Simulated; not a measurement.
# H2Se (singlet): correlated methods under varied settings at angle H2–Se1–H3 = 91.2°

What do other methods and options give for H2Se (singlet) at this geometry, and how long do they take?

The runs use an electronic-structure code, Gaussian basis; the settings change from run to run.

14 further runs of the same task are left out: 10 that didn't finish, 4 set aside as unsound or not needed.

## (1) The system

The geometry derives from a PBE0/def2-TZVP stationary point (not a proven minimum). One angle is set to the value named; bond lengths are kept. No spin-orbit coupling is included. The filled d shell of Se may be among the frozen orbitals whatever the setting's name suggests; the logs give the count.

3 atoms, charge 0, spin multiplicity 1.

Atoms are counted from 1 here; the program's logs count them from 0.

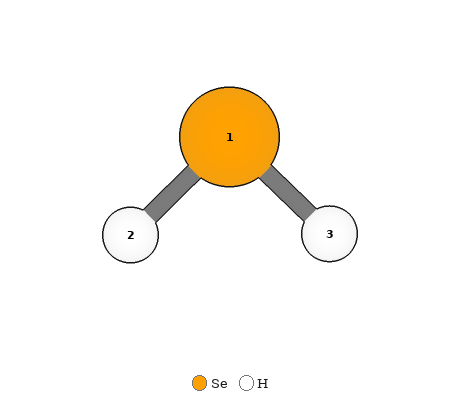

The structure; selenium orange, hydrogen white; atoms are numbered from 1 in the order of the file.

As a file:

```
Se    0.00000   -0.02555    0.00000
H     0.00000    1.00094   -1.04779
H     0.00000    1.00094    1.04780
```

## (2) CISD/STO-3G

Input file in.yaml:

```yaml
crystal:
  periodic: [false, false, false]
  atoms:
    - {symbol: Se, position_ang: [0.000000, -0.025554, 0.000000]}
    - {symbol: H, position_ang: [0.000000, 1.000943, -1.047791]}
    - {symbol: H, position_ang: [0.000000, 1.000939, 1.047795]}
basis:
  gaussian: {orbitals: STO-3G, fitting: {mean_field: def2-universal-jkfit}}
hamiltonian: {pseudopotentials: {relativity: scalar}}
correlation: {active_space: {ras: {orbitals: [18, 0, 2], electrons: 36, max_holes: 2, max_particles: 2}, fixed_orbitals: true}}
```

Started as:

```console
$ dft run in.yaml --threads 1 --pin off --events-out ev --progress --plain --max-ram 2393MiB
```

The program printed:

```text
Functional definition: HF
  name "HF"
  cite "Fock, Z. Phys. 61, 126 (1930) doi:10.1007/BF01340294"
  parent pbe
  exchange = exact_x
  correlation = 0
302 factors; integrals over basis functions are off by at most 1.8e-2 eV
mean field evaluation 1: about -65206.4917 eV, gradient 1.0e1 eV
mean field evaluation 2: about -65207.0088 eV, gradient 4.2e-1 eV
mean field evaluation 4: about -65207.0104 eV, gradient 3.4e-5 eV
mean field -65207.01043700 eV, -2396.3134346606 hartree, gradient 3.4e-7 eV, S^2 0.000000; 0 other end points of the search recorded, 0 dependent functions left out
reference -65207.01043700 eV, -2396.3134346606 hartree; 18, 18 occupied and 2, 2 virtual orbitals, 302 factors
state -65208.10023433 eV, -2396.3534839737 hartree
Total energy: -65208.10023433 eV, -2396.3534839737 hartree
Relativity: scalar
```

Run time: 0.15 s. Hardware: 1 thread of AMD EPYC 7B13, shared host.

From the report: 495 determinants.

## (3) MP2 on UHF/aug-cc-pVDZ

Input file in.yaml:

```yaml
crystal:
  periodic: [false, false, false]
  atoms:
    - {symbol: Se, position_ang: [0.000000, -0.025554, 0.000000]}
    - {symbol: H, position_ang: [0.000000, 1.000943, -1.047791]}
    - {symbol: H, position_ang: [0.000000, 1.000939, 1.047795]}
basis:
  gaussian: {orbitals: aug-cc-pVDZ}
magnetization: {spin_polarized: true, initial_magnetization: 0}
correlation: {method: mp2, electrons: outside_noble_gas}
```

Same command.

The program printed:

```text
Functional definition: HF
  name "HF"
  cite "Fock, Z. Phys. 61, 126 (1930) doi:10.1007/BF01340294"
  parent pbe
  exchange = exact_x
  correlation = 0
575 factors; integrals over basis functions are off by at most 1.2e-3 eV
mean field evaluation 1: about -65333.3748 eV, gradient 6.7e0 eV
mean field evaluation 2: about -65333.3751 eV, gradient 6.7e0 eV
mean field evaluation 4: about -65333.8399 eV, gradient 7.5e-1 eV
mean field evaluation 8: about -65333.8477 eV, gradient 5.3e-4 eV
mean field -65333.84769172 eV, -2400.9746177981 hartree, gradient 1.1e-6 eV, S^2 0.000000; 0 other end points of the search recorded, 0 dependent functions left out
14 core orbitals not correlated: weight in the atoms' cores, before any rotation towards them, 1.000 or more for the frozen orbitals, at most 0.000 for the correlated occupied ones
reference -65333.84769172 eV, -2400.9746177981 hartree; 4, 4 occupied and 36, 36 virtual orbitals, 575 factors
second order -3.71041936 eV of doubles, -0.00000000 eV of singles
Total energy: -65337.55811108 eV, -2401.1109731945 hartree
```

It took 0.69 s on 1 thread of AMD EPYC 7B13, shared host.

From the report: ⟨S²⟩ of the determinant 0.000 (pure singlet: 0.00).

## (4) HF/6-31G*

Input file in.yaml:

```yaml
crystal:
  periodic: [false, false, false]
  atoms:
    - {symbol: Se, position_ang: [0.000000, -0.025554, 0.000000]}
    - {symbol: H, position_ang: [0.000000, 1.000943, -1.047791]}
    - {symbol: H, position_ang: [0.000000, 1.000939, 1.047795]}
basis:
  gaussian: {orbitals: "6-31G*", point_charges: [{charge: -0.50, position_ang: [3.186, 0.392, -0.491]}]}
magnetization: {spin_polarized: false}
hamiltonian: {xc: hf}
accuracy: high
scf: {lower_state_search: full}
output: {orbitals: {seedname: orbitals}}
```

The command is unchanged.

The program printed:

```text
Functional definition: HF
  name "HF"
  cite "Fock, Z. Phys. 61, 126 (1930) doi:10.1007/BF01340294"
  parent pbe
  exchange = exact_x
  correlation = 0
629 factors; integrals over basis functions are off by at most 3.4e-9 eV
mean field evaluation 1: about -65325.5785 eV, gradient 1.0e1 eV
mean field evaluation 2: about -65325.5903 eV, gradient 1.0e1 eV
mean field evaluation 4: about -65326.0919 eV, gradient 1.3e0 eV
mean field evaluation 8: about -65326.0975 eV, gradient 1.7e-5 eV
mean field -65326.09748221 eV, -2400.6898028518 hartree, gradient 2.2e-8 eV, S^2 0.000000; 0 other end points of the search recorded, 0 dependent functions left out
reference -65326.09748221 eV, -2400.6898028518 hartree; 18, 18 occupied and 21, 21 virtual orbitals, 629 factors
Total energy: -65326.09748221 eV, -2400.6898028518 hartree
```

It took 0.48 s on 1 thread of AMD EPYC 7B13, shared host.

## (5) BCCD on UHF/STO-3G

Input file in.yaml:

```yaml
crystal:
  periodic: [false, false, false]
  atoms:
    - {symbol: Se, position_ang: [0.000000, -0.025554, 0.000000]}
    - {symbol: H, position_ang: [0.000000, 1.000943, -1.047791]}
    - {symbol: H, position_ang: [0.000000, 1.000939, 1.047795]}
basis:
  gaussian: {orbitals: STO-3G, point_charges: [{charge: 0.50, position_ang: [4.986, 0.586, 0.338]}]}
magnetization: {spin_polarized: true, initial_magnetization: 0}
correlation: {method: bccd, electrons: outside_noble_gas}
output: {forces: true}
```

Launched as before.

The program printed (excerpt; [...] marks lines left out):

```text
Functional definition: HF
  name "HF"
  cite "Fock, Z. Phys. 61, 126 (1930) doi:10.1007/BF01340294"
  parent pbe
[...]
203 factors; integrals over basis functions are off by at most 7.0e-6 eV
[...]
mean field -64618.66668680 eV, -2374.6922006345 hartree, gradient 2.5e-6 eV, S^2 0.000000; 0 other end points of the search recorded, 0 dependent functions left out
14 core orbitals not correlated: weight in the atoms' cores, before any rotation towards them, 0.997 or more for the frozen orbitals, at most 0.001 for the correlated occupied ones
reference -64618.66668680 eV, -2374.6922006345 hartree; 4, 4 occupied and 2, 2 virtual orbitals, 203 factors
second order -0.72290900 eV of doubles, -0.00000000 eV of singles
cycle   1  -0.95745333 eV  change   -2.3e-1 eV  update   4.2e-2
[...]
cycle   7  -1.09167022 eV  change    3.4e-6 eV  update   1.0e-6
[...]
Total energy: -64619.75835702 eV, -2374.7323187751 hartree
Atom 0 at     0.000000    -0.025554     0.000000 Å, force     0.093859    -0.240842     0.002279 eV/Å
Atom 1 at     0.000000     1.000943    -1.047791 Å, force    -0.039445     0.127460    -0.115548 eV/Å
Atom 2 at     0.000000     1.000939     1.047795 Å, force    -0.044631     0.131891     0.115022 eV/Å
Dipole moment:    -0.004105     0.280369    -0.002143 e Å
```

It took 0.3 s on 1 thread of AMD EPYC 7B13, shared host.

From the report: ⟨S²⟩ of the determinant 0.000 (pure singlet: 0.00); correlation -1.0917 eV; largest double amplitude 0.09.

## (6) CCSDT on RHF/cc-pVDZ

Input file in.yaml:

```yaml
crystal:
  periodic: [false, false, false]
  atoms:
    - {symbol: Se, position_ang: [0.000000, -0.025554, 0.000000]}
    - {symbol: H, position_ang: [0.000000, 1.000943, -1.047791]}
    - {symbol: H, position_ang: [0.000000, 1.000939, 1.047795]}
basis:
  gaussian: {orbitals: cc-pVDZ}
magnetization: {spin_polarized: false}
correlation: {method: ccsdt, electrons: outside_noble_gas}
accuracy: high
scf: {omitted_lower_state_checks: [cluster_reference]}
output: {forces: true}
```

Launched as before.

The program printed (excerpt; [...] marks lines left out):

```text
Functional definition: HF
  name "HF"
  cite "Fock, Z. Phys. 61, 126 (1930) doi:10.1007/BF01340294"
  parent pbe
[...]
721 factors; integrals over basis functions are off by at most 4.6e-9 eV
[...]
mean field -65333.75283286 eV, -2400.9711317995 hartree, gradient 1.8e-8 eV, S^2 0.000000; 0 other end points of the search recorded, 0 dependent functions left out
14 core orbitals not correlated: weight in the atoms' cores, before any rotation towards them, 1.000 or more for the frozen orbitals, at most 0.000 for the correlated occupied ones
reference -65333.75283286 eV, -2400.9711317995 hartree; 4, 4 occupied and 19, 19 virtual orbitals, 721 factors
second order -3.47713545 eV of doubles, -0.00000000 eV of singles
cycle   1  -3.92019029 eV  change   -4.4e-1 eV  update   5.1e-2
[...]
cycle  18  -4.16062101 eV  change   1.4e-10 eV  update  5.3e-10
[...]
Total energy: -65337.91345387 eV, -2401.1240318015 hartree
Atom 0 at     0.000000    -0.025554     0.000000 Å, force     0.000000    -0.181124    -0.000000 eV/Å
Atom 1 at     0.000000     1.000943    -1.047791 Å, force     0.000000     0.090562    -0.110019 eV/Å
Atom 2 at     0.000000     1.000939     1.047795 Å, force    -0.000000     0.090562     0.110019 eV/Å
Dipole moment:     0.000000     0.180294     0.000000 e Å
Checks for a lower state left out: cluster_reference
```

Wall time 2.7 s (1 thread of AMD EPYC 7B13, shared host).

From the report: correlation -4.1606 eV; T1 0.008; largest double amplitude 0.06.

## (7) CISD/pcseg-2

Input file in.yaml:

```yaml
crystal:
  periodic: [false, false, false]
  atoms:
    - {symbol: Se, position_ang: [0.000000, -0.025554, 0.000000]}
    - {symbol: H, position_ang: [0.000000, 1.000943, -1.047791]}
    - {symbol: H, position_ang: [0.000000, 1.000939, 1.047795]}
basis:
  gaussian: {orbitals: pcseg-2}
hamiltonian: {pseudopotentials: {relativity: scalar}}
correlation: {active_space: {ras: {orbitals: [4, 0, 53], electrons: 8, max_holes: 2, max_particles: 2}, fixed_orbitals: true}}
```

Same command.

The program printed:

```text
Functional definition: HF
  name "HF"
  cite "Fock, Z. Phys. 61, 126 (1930) doi:10.1007/BF01340294"
  parent pbe
  exchange = exact_x
  correlation = 0
439 factors; integrals over basis functions are off by at most 9.9e-4 eV
mean field evaluation 1: about -65935.2539 eV, gradient 9.4e0 eV
mean field evaluation 2: about -65935.3295 eV, gradient 9.7e0 eV
mean field evaluation 4: about -65935.8161 eV, gradient 1.4e0 eV
mean field evaluation 8: about -65935.8264 eV, gradient 2.2e-5 eV
mean field -65935.82641524 eV, -2423.0969278519 hartree, gradient 1.0e-6 eV, S^2 0.000000; 0 other end points of the search recorded, 0 dependent functions left out
reference -65935.82641524 eV, -2423.0969278519 hartree; 18, 18 occupied and 53, 53 virtual orbitals, 439 factors
state -65940.74110859 eV, -2423.2775395012 hartree
Total energy: -65940.74110859 eV, -2423.2775395012 hartree
Relativity: scalar
```

It took 1.6 s on 1 thread of AMD EPYC 7B13, shared host.

From the report: 15,939 determinants.

## (8) The runs in one table

Where basis and cores are those of an earlier FCI/cc-pVDZ run (-65337.9194 eV), and the state is the same kind, the miss against it is given.

```csv
level,correlated,functions,energy (eV),from FCI (meV),time
CISD/STO-3G (relativity set),all,20,-65208.1002,,0.15 s
MP2 on UHF/aug-cc-pVDZ,outside noble gas,54,-65337.5581,,0.69 s
HF/6-31G* (beside a point charge),,39,-65326.0975,,0.48 s
BCCD on UHF/STO-3G (beside a point charge),outside noble gas,20,-64619.7584,,0.3 s
CCSDT on RHF/cc-pVDZ,outside noble gas,37,-65337.9135,6.0,2.7 s
CISD/pcseg-2 (relativity set),outside noble gas,71,-65940.7411,,1.6 s
```

## (9) Outcome

| quantity | value |
| --- | --- |
| runs | 6 |
| quickest | CISD/STO-3G (relativity set), 0.15 s |
| slowest | CCSDT on RHF/cc-pVDZ, 2.7 s |

**Reading.** Total energies in different bases, with other cores or another treatment of relativity can't be set against each other. CCSDT on RHF/cc-pVDZ took 18 times as long as CISD/STO-3G (relativity set); the jobs differ in more than the method.
